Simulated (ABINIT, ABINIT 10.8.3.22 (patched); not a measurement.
# How slowly RPA converges: AlN (F-43m)

Aim: the RPA correlation energy of AlN (F-43m) as bands and response cutoff rise.

Main program and level: ABINIT 10.8.3.22 (patched build); PBE and many-body steps on it, plane waves.

### Step 1. The starting structure

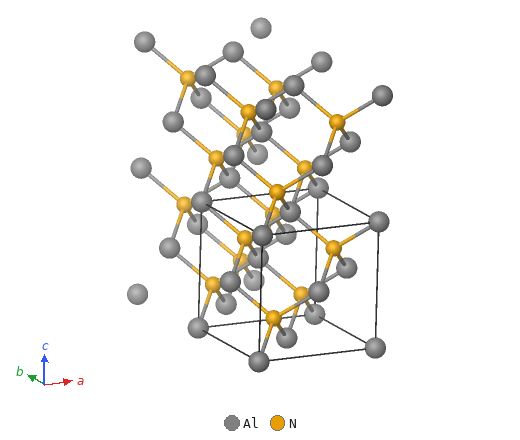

Start, viewed slightly off an axis; aluminium grey, nitrogen orange. 1×2×2 cells are drawn. This picture shows the conventional cell, with its axes. Bonds to atoms that aren't drawn are left out. Some periodic images of atoms are drawn too.

The cell and positions are those that the Materials Project relaxed with its own functionals (PBE, PBE+U or r2SCAN), kept fixed. This is not the form that AlN usually takes at ambient conditions.

### Step 2. Empty states on the mesh, 4×4×4 mesh, 128 bands

This step: ABINIT 10.8.3.22 (patched build); DFT, PBE, plane waves, norm-conserving pseudopotentials.

The sums over transitions need many empty states on a uniform mesh; this step solves for them.

Input file run.abi:

```
acell 3*1.0 Angstrom
rprim 
  -0.000000000000 2.183993559600 2.183993559600
  2.183993559600 -0.000000000000 2.183993559600
  2.183993559600 2.183993559600 -0.000000000000
ntypat 2
znucl 13 7
natom 2
typat 1 2
xred 
  0.000000000000 0.000000000000 0.000000000000
  0.750000000000 0.750000000000 0.750000000000
pp_dirpath "pseudos"
pseudos "Al.upf, N.upf"
ecut 36
ngkpt 4 4 4
nshiftk 1
shiftk 0 0 0
kptopt 1
chksymbreak 0
iscf -2
irdden 1
istwfk *1
nband 128
nbdbuf 10
tolwfr 1e-09
nstep 60
prtvol 0
indata_prefix "in"
outdata_prefix "out"
tmpdata_prefix "tmp"
```

Started as:

```sh
abinit run.abi > log
```

Numbers of over 12 decimals in the logs are rounded to 6 here.

What it wrote:

```text
.Version 10.8.3.22 of ABINIT. v10.8.2 released Aug 2026.

 Symmetries : space group F-4 3 m (#216); Bravais cF (face-center cubic)
[... echo of the input left out ...]
== DATASET  1 ==================================================================
-   mpi_nproc: 1, omp_nthreads: -1 (-1 if OMP is not activated)

--- !DatasetInfo
iteration_state: {dtset: 1, }
dimensions: {natom: 2, nkpt: 8, mband: 128, nsppol: 1, nspinor: 1, nspden: 1, mpw: 1475, }
cutoff_energies: {ecut:  36.0, pawecutdg:  -1.0, }
electrons: {nelect:   8.00000000E+00, charge:   0.00000000E+00, occopt:   1.00000000E+00, tsmear:   1.00000000E-02, }

 Real(R)+Recip(G) space primitive vectors, cartesian coordinates (Bohr,Bohr^-1):
 R(1)=  0.0000000  4.1271497  4.1271497  G(1)= -0.1211490  0.1211490  0.1211490
 R(2)=  4.1271497  0.0000000  4.1271497  G(2)=  0.1211490 -0.1211490  0.1211490
 R(3)=  4.1271497  4.1271497  0.0000000  G(3)=  0.1211490  0.1211490 -0.1211490
 Unit cell volume ucvol=  1.4059849E+02 bohr^3
 Angles (23,13,12)=  6.00000000E+01  6.00000000E+01  6.00000000E+01 degrees

 getcut: wavevector=  0.0000  0.0000  0.0000  ngfft=  32  32  32
         ecut(hartree)=     36.000   => boxcut(ratio)=   2.02987

--- Pseudopotential description ------------------------------------------------
- Al Generated using ONCVPSP code by D. R. Hamann
- 13.00000   3.00000  171031                  znucl, zion, pspdat
12 -101130 2 -1 1876                          pspcod,pspxc,lmax,lloc,mmax
     nproj     2     2     2
  pspatm : epsatm=    4.08140545
         --- l  ekb(1:nproj) -->
             0    5.126667    0.728291
             1    7.287548    0.832437
             2   -2.770497   -0.637722
 pspatm: atomic psp has been read  and splines computed

- N Generated using ONCVPSP code by D. R. Hamann
-  7.00000   5.00000  171031                  znucl, zion, pspdat
12 -101130 1 -1 1058                          pspcod,pspxc,lmax,lloc,mmax
     nproj     2     2     0
  pspatm : epsatm=    5.20977870
         --- l  ekb(1:nproj) -->
[...]
pspatm: atomic psp has been read  and splines computed

--------------------------------------------------------------------------------

================================================================================
 prteigrs : about to open file out_EIG
 Non-SCF case, kpt    1 (  0.00000  0.00000  0.00000), residuals and eigenvalues=
  1.48E-10  1.99E-10  4.24E-10  7.15E-10  2.83E-10  2.01E-10  2.72E-10  6.56E-10
  1.14E-10  2.90E-10  1.59E-10  2.06E-10  5.61E-10  2.96E-10  3.93E-10  7.98E-11
  3.31E-10  6.53E-10  1.27E-10  4.62E-10  8.33E-10  4.85E-10  8.70E-10  2.41E-10
[...]
-3.6046E-01  1.8958E-01  1.8958E-01  1.8958E-01  3.4363E-01  6.5223E-01
  6.5223E-01  6.5223E-01  8.4170E-01  8.4170E-01  8.9101E-01  8.9101E-01
  8.9101E-01  9.6680E-01  1.1470E+00  1.4588E+00  1.4588E+00  1.4588E+00
[...]
6.0886E+00  6.0886E+00  6.3072E+00  6.3072E+00  6.3072E+00  6.3364E+00
  6.3364E+00  6.3994E+00  6.5593E+00  6.5595E+00  6.5608E+00  6.6087E+00
  6.6120E+00  6.6195E+00
 prteigrs : prtvol=0 or 1, do not print more k-points.

--- !ResultsGS
iteration_state: {dtset: 1, }
comment   : Summary of ground state results
lattice_vectors:
- [ -0.0000000,   4.1271497,   4.1271497, ]
- [  4.1271497,  -0.0000000,   4.1271497, ]
- [  4.1271497,   4.1271497,  -0.0000000, ]
lattice_lengths: [   5.83667,    5.83667,    5.83667, ]
lattice_angles: [ 60.000,  60.000,  60.000, ] # degrees, (23, 13, 12)
lattice_volume:   1.4059849E+02
convergence: {deltae:  0.000E+00, res2:  0.000E+00, residm:  9.850E-10, diffor:  0.000E+00, }
etotal    :  -1.27923967E+01
entropy   :   0.00000000E+00
fermie    :   1.89575042E-01
cartesian_stress_tensor: null
pressure_GPa: null
xred      :
- [  0.0000E+00,   0.0000E+00,   0.0000E+00, Al]
- [  7.5000E-01,   7.5000E-01,   7.5000E-01,  N]
cartesian_forces: null
force_length_stats: {min: null, max: null, mean: null, }

 Integrated electronic density in atomic spheres:
 ------------------------------------------------
 Atom  Sphere_radius  Integrated_density
[...]
================================================================================

 ----iterations are completed or convergence reached----

 Mean square residual over all n,k,spin=   37.745E-11; max=  98.501E-11
 reduced coordinates (array xred) for    2 atoms
       0.000000000000      0.000000000000      0.000000000000
       0.750000000000      0.750000000000      0.750000000000

 cartesian coordinates (angstrom) at end:
    1      0.000000     0.000000     0.000000
    2      3.275990     3.275990     3.275990
 length scales=  1.889726125908  1.889726125908  1.889726125908 bohr
              =  1.000000000000  1.000000000000  1.000000000000 angstroms
 prteigrs : about to open file out_EIG
 Eigenvalues (hartree) for nkpt=   8  k points:
 kpt#   1, nband=128, wtk=  0.01563, kpt=  0.0000  0.0000  0.0000 (reduced coord)
[...]
5.62164    6.08859    6.08859    6.08859    6.30722    6.30722    6.30722    6.33635
   6.33635    6.39937    6.55925    6.55951    6.56079    6.60872    6.61203    6.61951
 prteigrs : prtvol=0 or 1, do not print more k-points.

== END DATASET(S) ==============================================================
================================================================================

 -outvars: echo values of variables after computation  --------
            nband         128
             nkpt           8
          spgroup         216
 [... the other variables as echoed above ...]

 Calculation completed.
```

The job ended after 38 s (1 MPI rank of Arm Neoverse V1, shared host; peak memory 0.08 GiB).

This step gave:

* gap: 3.325 eV
* k of the valence top: 0, 0, 0
* k of the conduction bottom: 0.5, 0.5, 0
* least direct gap: 4.192 eV
* k points computed: 8
* lowest point of the top converged band, above the valence top: 162.1837 eV

On this mesh the gap is 3.325 eV.

The density comes from a self-consistent run that is not shown.

### Step 3. RPA energy: 4×4×4 mesh, 22 bands, screening to 65.3 eV

The RPA dielectric matrix is built and inverted for each q.

This step: RPA screening on PBE, plane waves, norm-conserving pseudopotentials.

run.abi, as its differences from that of step 2:

```diff
@@ -20,10 +20,15 @@
 chksymbreak 0
-iscf -2
-irdden 1
 istwfk *1
-nband 128
-nbdbuf 10
-tolwfr 1e-09
-nstep 60
-prtvol 0
+occopt 1
+irdwfk 1
+optdriver 3
+nband 22
+ecuteps 2.4
+inclvkb 2
+awtr 1
+symchi 1
+gwcalctyp 1
+nfreqre 0
+nfreqim 8
+gwrpacorr 1
 indata_prefix "in"
```

Started as:

```sh
abinit run.abi > log
```

What it wrote:

```text
.Version 10.8.3.22 of ABINIT. v10.8.2 released Aug 2026.

 Symmetries : space group F-4 3 m (#216); Bravais cF (face-center cubic)
[... echo of the input left out ...]
== DATASET  1 ==================================================================
-   mpi_nproc: 1, omp_nthreads: -1 (-1 if OMP is not activated)

--- !DatasetInfo
iteration_state: {dtset: 1, }
dimensions: {natom: 2, nkpt: 8, mband: 22, nsppol: 1, nspinor: 1, nspden: 1, mpw: 1475, }
cutoff_energies: {ecut:  36.0, pawecutdg:  -1.0, }
electrons: {nelect:   8.00000000E+00, charge:   0.00000000E+00, occopt:   1.00000000E+00, tsmear:   1.00000000E-02, }

 SCREENING: Calculation of the susceptibility and dielectric matrices

 Based on a program developped by R.W. Godby, V. Olevano, G. Onida, and L. Reining.
 Incorporated in ABINIT by V. Olevano, G.-M. Rignanese, and M. Torrent.
.Using double precision arithmetic ; gwpc =  8

[... cell and pseudopotentials left out ...]
--------------------------------------------------------------------------------

 ==== K-mesh for the wavefunctions ====
 Number of points in the irreducible wedge :     8
[... list of points left out ...]
 Together with 24 symmetry operations and time-reversal symmetry
 yields    64 points in the full Brillouin Zone.

 ==== Q-mesh for the screening function ====
 Number of points in the irreducible wedge :     8
[... list of points left out ...]
 Together with 24 symmetry operations and time-reversal symmetry
 yields    64 points in the full Brillouin Zone.

 setmesh: FFT mesh size selected  =    20x   20x   20
          total number of points  =         8000

 vcoul_init : cutoff-mode = AUXILIARY_FUNCTION
 q-points for optical limit:   1
     1)      0.000010    0.000020    0.000030

- screening: taking advantage of time-reversal symmetry
- Maximum band index for partially occupied states nbvw = 4
- Remaining bands to be divided among processors   nbcw = 18
- Number of bands treated by each node ~18

 Number of electrons calculated from density =    8.0000; Expected =    8.0000
 average of density, n =  0.056900
 r_s =    1.6129
 omega_plasma =   23.0097 [eV]

 calculating chi0 at frequencies [eV] :
  1    0.000000E+00    0.000000E+00
  2    0.000000E+00    1.343289E+03
  3    0.000000E+00    2.404413E+02
[...]
8    0.000000E+00    3.079585E+00
  9    0.000000E+00    5.512287E-01

--------------------------------------------------------------------------------
  q-point number  1        q = ( 0.000000, 0.000000, 0.000000) [r.l.u.]
--------------------------------------------------------------------------------
[... chi0 elements left out ...]
  [... further frequencies ...]

 For q-point:  0.000010 0.000020 0.000030
  dielectric constant =   4.9969
  dielectric constant without local fields =   5.3564

  Average fulfillment of the sum rule on Im[epsilon] for q-point    1 :     45.60  [%]
[... wings left out ...]
  q-point number  2        q = ( 0.250000, 0.000000, 0.000000) [r.l.u.]
--------------------------------------------------------------------------------
[... chi0 elements left out ...]
  [... further frequencies ...]

  Average fulfillment of the sum rule on Im[epsilon] for q-point    2 :     73.45  [%]

 [... 6 further q-points ...]
```

It took 3.2 s on 1 MPI rank; peak memory 0.08 GiB.

This step gave:

```
ε∞ with local fields, on this mesh, along the program's q direction : 4.997
the same without local fields                                       : 5.356
plasma frequency                                                    : 23.01 eV
plane waves in the screening matrix                                 : 27
RPA correlation energy                                              : -6.201 eV
```

Local fields lower ε∞ by 7 %. On a Γ-centred mesh this coarse the value itself is usually too large, while a short band sum pulls it down.

### Step 4. RPA energy: 4×4×4 mesh, 44 bands, screening to 108.8 eV

run.abi, as its differences from that of step 3:

```diff
@@ -24,4 +24,4 @@
 optdriver 3
-nband 22
-ecuteps 2.4
+nband 44
+ecuteps 4
 inclvkb 2
```

Started as:

```sh
abinit run.abi > log
```

What it wrote:

```text
.Version 10.8.3.22 of ABINIT. v10.8.2 released Aug 2026.

 Symmetries : space group F-4 3 m (#216); Bravais cF (face-center cubic)
[... echo of the input left out ...]
== DATASET  1 ==================================================================
-   mpi_nproc: 1, omp_nthreads: -1 (-1 if OMP is not activated)

--- !DatasetInfo
iteration_state: {dtset: 1, }
dimensions: {natom: 2, nkpt: 8, mband: 44, nsppol: 1, nspinor: 1, nspden: 1, mpw: 1475, }
cutoff_energies: {ecut:  36.0, pawecutdg:  -1.0, }
electrons: {nelect:   8.00000000E+00, charge:   0.00000000E+00, occopt:   1.00000000E+00, tsmear:   1.00000000E-02, }

 SCREENING: Calculation of the susceptibility and dielectric matrices

 Based on a program developped by R.W. Godby, V. Olevano, G. Onida, and L. Reining.
 Incorporated in ABINIT by V. Olevano, G.-M. Rignanese, and M. Torrent.
.Using double precision arithmetic ; gwpc =  8

[... cell and pseudopotentials left out ...]
--------------------------------------------------------------------------------

 ==== K-mesh for the wavefunctions ====
 Number of points in the irreducible wedge :     8
[...]
- Number of bands treated by each node ~40

 Number of electrons calculated from density =    8.0000; Expected =    8.0000
 average of density, n =  0.056900
 r_s =    1.6129
 omega_plasma =   23.0097 [eV]

 calculating chi0 at frequencies [eV] :
  1    0.000000E+00    0.000000E+00
  2    0.000000E+00    1.343289E+03
  3    0.000000E+00    2.404413E+02
[...]
8    0.000000E+00    3.079585E+00
  9    0.000000E+00    5.512287E-01

--------------------------------------------------------------------------------
  q-point number  1        q = ( 0.000000, 0.000000, 0.000000) [r.l.u.]
--------------------------------------------------------------------------------
[... chi0 elements left out ...]
  [... further frequencies ...]

 For q-point:  0.000010 0.000020 0.000030
  dielectric constant =   4.9144
  dielectric constant without local fields =   5.3702

  Average fulfillment of the sum rule on Im[epsilon] for q-point    1 :     72.25  [%]
[... wings left out ...]
  q-point number  2        q = ( 0.250000, 0.000000, 0.000000) [r.l.u.]
--------------------------------------------------------------------------------
[... chi0 elements left out ...]
  [... further frequencies ...]

  Average fulfillment of the sum rule on Im[epsilon] for q-point    2 :     86.00  [%]

 [... 6 further q-points ...]
```

Elapsed: 8.4 s, on 1 MPI rank; peak memory 0.14 GiB.

Numbers from this step:

* ε∞ with local fields, on this mesh, along the program's q direction: 4.914
* the same without local fields: 5.370
* plasma frequency: 23.01 eV
* plane waves in the screening matrix: 59
* RPA correlation energy: -8.934 eV

### Step 5. RPA energy: 4×4×4 mesh, 78 bands, screening to 163.3 eV

run.abi, as its differences from that of step 4:

```diff
@@ -24,4 +24,4 @@
 optdriver 3
-nband 44
-ecuteps 4
+nband 78
+ecuteps 6
 inclvkb 2
```

Started as:

```sh
abinit run.abi > log
```

What it wrote:

```text
.Version 10.8.3.22 of ABINIT. v10.8.2 released Aug 2026.

 Symmetries : space group F-4 3 m (#216); Bravais cF (face-center cubic)
[... echo of the input left out ...]
== DATASET  1 ==================================================================
-   mpi_nproc: 1, omp_nthreads: -1 (-1 if OMP is not activated)

--- !DatasetInfo
iteration_state: {dtset: 1, }
dimensions: {natom: 2, nkpt: 8, mband: 78, nsppol: 1, nspinor: 1, nspden: 1, mpw: 1475, }
cutoff_energies: {ecut:  36.0, pawecutdg:  -1.0, }
[...]
[... chi0 elements left out ...]
  [... further frequencies ...]

 For q-point:  0.000010 0.000020 0.000030
  dielectric constant =   4.8984
  dielectric constant without local fields =   5.3722

  Average fulfillment of the sum rule on Im[epsilon] for q-point    1 :     84.92  [%]
[... wings left out ...]
  q-point number  2        q = ( 0.250000, 0.000000, 0.000000) [r.l.u.]
--------------------------------------------------------------------------------
[... chi0 elements left out ...]
  [... further frequencies ...]

  Average fulfillment of the sum rule on Im[epsilon] for q-point    2 :     92.33  [%]

 [... 6 further q-points ...]
```

It took 20 s on 1 MPI rank; peak memory 0.2 GiB.

This step gave:

- ε∞ with local fields, on this mesh, along the program's q direction: 4.898
- the same without local fields: 5.372
- plasma frequency: 23.01 eV
- plane waves in the screening matrix: 113
- RPA correlation energy: -10.53 eV

### Step 6. RPA energy: 4×4×4 mesh, 118 bands, screening to 215 eV

run.abi, as its differences from that of step 5:

```diff
@@ -24,4 +24,4 @@
 optdriver 3
-nband 78
-ecuteps 6
+nband 118
+ecuteps 7.9
 inclvkb 2
```

Started as:

```sh
abinit run.abi > log
```

What it wrote:

```text
.Version 10.8.3.22 of ABINIT. v10.8.2 released Aug 2026.

 Symmetries : space group F-4 3 m (#216); Bravais cF (face-center cubic)
[... echo of the input left out ...]
== DATASET  1 ==================================================================
-   mpi_nproc: 1, omp_nthreads: -1 (-1 if OMP is not activated)

--- !DatasetInfo
iteration_state: {dtset: 1, }
dimensions: {natom: 2, nkpt: 8, mband: 118, nsppol: 1, nspinor: 1, nspden: 1, mpw: 1475, }
cutoff_energies: {ecut:  36.0, pawecutdg:  -1.0, }
[...]
[... chi0 elements left out ...]
  [... further frequencies ...]

 For q-point:  0.000010 0.000020 0.000030
  dielectric constant =   4.8950
  dielectric constant without local fields =   5.3728

  Average fulfillment of the sum rule on Im[epsilon] for q-point    1 :     91.17  [%]
[... wings left out ...]
  q-point number  2        q = ( 0.250000, 0.000000, 0.000000) [r.l.u.]
--------------------------------------------------------------------------------
[... chi0 elements left out ...]
  [... further frequencies ...]

  Average fulfillment of the sum rule on Im[epsilon] for q-point    2 :     95.74  [%]

 [... 6 further q-points ...]
```

The job ended after 46 s (1 MPI rank; peak memory 0.28 GiB).

This step gave:

- ε∞ with local fields, on this mesh, along the program's q direction: 4.895
- the same without local fields: 5.373
- plasma frequency: 23.01 eV
- plane waves in the screening matrix: 169
- RPA correlation energy: -11.40 eV

### Step 7. RPA energy: 4×4×4 mesh, 44 bands, screening to 136.1 eV, 2 frequencies

run.abi, as its differences from that of step 6:

```diff
@@ -24,4 +24,4 @@
 optdriver 3
-nband 118
-ecuteps 7.9
+nband 44
+ecuteps 5
 inclvkb 2
@@ -31,3 +31,3 @@
 nfreqre 0
-nfreqim 8
+nfreqim 2
 gwrpacorr 1
```

Started as:

```sh
abinit run.abi > log
```

What it wrote:

```text
.Version 10.8.3.22 of ABINIT. v10.8.2 released Aug 2026.

 Symmetries : space group F-4 3 m (#216); Bravais cF (face-center cubic)
[... echo of the input left out ...]
== DATASET  1 ==================================================================
-   mpi_nproc: 1, omp_nthreads: -1 (-1 if OMP is not activated)

--- !DatasetInfo
iteration_state: {dtset: 1, }
dimensions: {natom: 2, nkpt: 8, mband: 44, nsppol: 1, nspinor: 1, nspden: 1, mpw: 1475, }
cutoff_energies: {ecut:  36.0, pawecutdg:  -1.0, }
[...]
[... chi0 elements left out ...]
  [... further frequencies ...]

 For q-point:  0.000010 0.000020 0.000030
  dielectric constant =   4.9104
  dielectric constant without local fields =   5.3702

  Average fulfillment of the sum rule on Im[epsilon] for q-point    1 :     71.94  [%]
[... wings left out ...]
  q-point number  2        q = ( 0.250000, 0.000000, 0.000000) [r.l.u.]
--------------------------------------------------------------------------------
[... chi0 elements left out ...]
  [... further frequencies ...]

  Average fulfillment of the sum rule on Im[epsilon] for q-point    2 :     85.89  [%]

 [... 6 further q-points ...]
```

Run time: 7.4 s. Hardware: 1 MPI rank; peak memory 0.14 GiB.

This step gave:

- ε∞ with local fields, on this mesh, along the program's q direction: 4.910
- the same without local fields: 5.370
- plasma frequency: 23.01 eV
- plane waves in the screening matrix: 65
- RPA correlation energy: -9.214 eV

### Step 8. The rungs together

Times are wall times on 1 MPI rank of Arm Neoverse V1, shared host, good to a factor of about two.

```csv
bands,cutoff (eV),plane waves,frequencies,E_c (eV/atom),time
22,65.3,27,8,-3.101,3.2 s
44,108.8,59,8,-4.467,8.4 s
78,163.3,113,8,-5.266,20 s
118,215,169,8,-5.699,46 s
44,136.1,65,2,-4.607,7.4 s
```

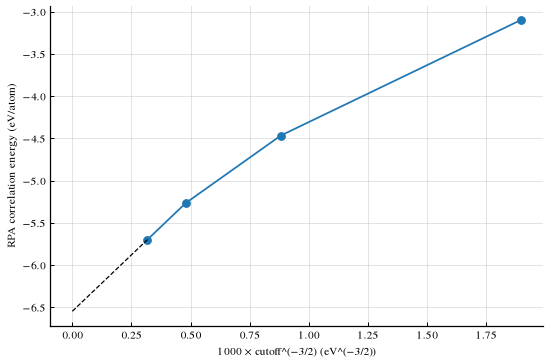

Correlation energy against the cutoff to the power −3/2; dashed, the line to the limit.

### Step 9. Summary of results

| Quantity | Value |
| --- | --- |
| 4×4×4 mesh, 22 bands, screening to 65.3 eV | -3.101 eV/atom |
| 4×4×4 mesh, 44 bands, screening to 108.8 eV | -4.467 eV/atom |
| 4×4×4 mesh, 78 bands, screening to 163.3 eV | -5.266 eV/atom |
| 4×4×4 mesh, 118 bands, screening to 215 eV | -5.699 eV/atom |
| limit by the two highest rungs | -6.55 eV/atom |

In words: Rows off the diagonal of bands and cutoff are checks and stay out of the ladder. The energy is still falling: −0.433 eV/atom over the last rung. A line in cutoff^(−3/2) puts the limit near -6.55 eV/atom, 15 % beyond the top rung; the pair below gives -6.22, so the estimate is rough. The value holds the valence electrons of these pseudopotentials alone, on one mesh; differences between structures converge far faster than the total.

[Paths, hosts, dates, memory and timing lines, banners, echoed tables and standing remarks are left out of the program output.]

[Logs are printed without paths, hosts, clocks, repeated set-up lines and the standing remarks that a program may print on its own settings, such as how far it seeks lower states.]

[Runs of the session that timed out or met a known fault of the program may be left out.]

[Hosts, paths, dates, database ids (printed as entryN), source tags and the programs' standing remarks are cut or masked in the printed files.]

[G0W0 gaps are taken among the corrected bands and points alone; a level outside them can change the order at an edge.]

[Where the unnamed code stands beside ABINIT at settings called matched, ABINIT's density can come from a denser mesh and the files from another edition; pairs whose starting gaps differed by over 0.03 eV were left out, so agreement reads better than it is.]
